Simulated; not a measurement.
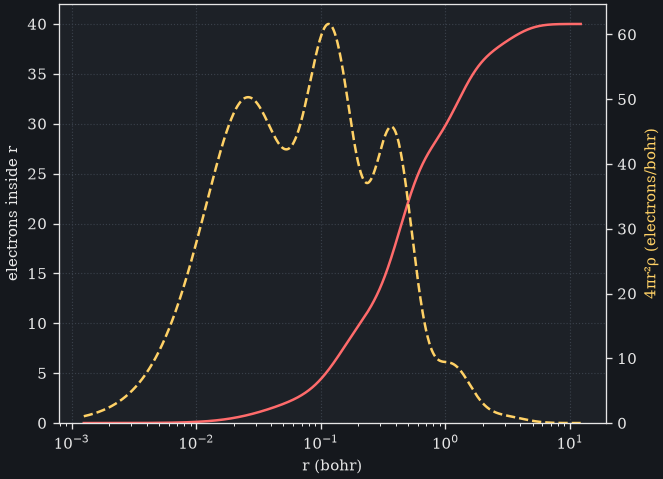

A free Zr atom in the configuration [Kr] 4d2 5s2. Level of theory: scalar-relativistic Kohn-Sham, PBEsol, spin-unpolarised, spherical densities, point nucleus. Computed with the in-house radial solver.

The plot shows the number of electrons inside radius r (solid) and the radial density 4πr²ρ (dashed).

Read the plot.

Answer. The count levels off at 40 electrons. Half of them lie within 0.445 bohr, 90 % within 1.90 bohr and 99 % within 4.94 bohr. The radial density has minima at 0.0528 and 0.236 bohr, where the count stands at 2.0 and 11.1; these part the shells that the density resolves.

Timing: the run behind this took 0.15 s (wall time) on one thread (processor not recorded).
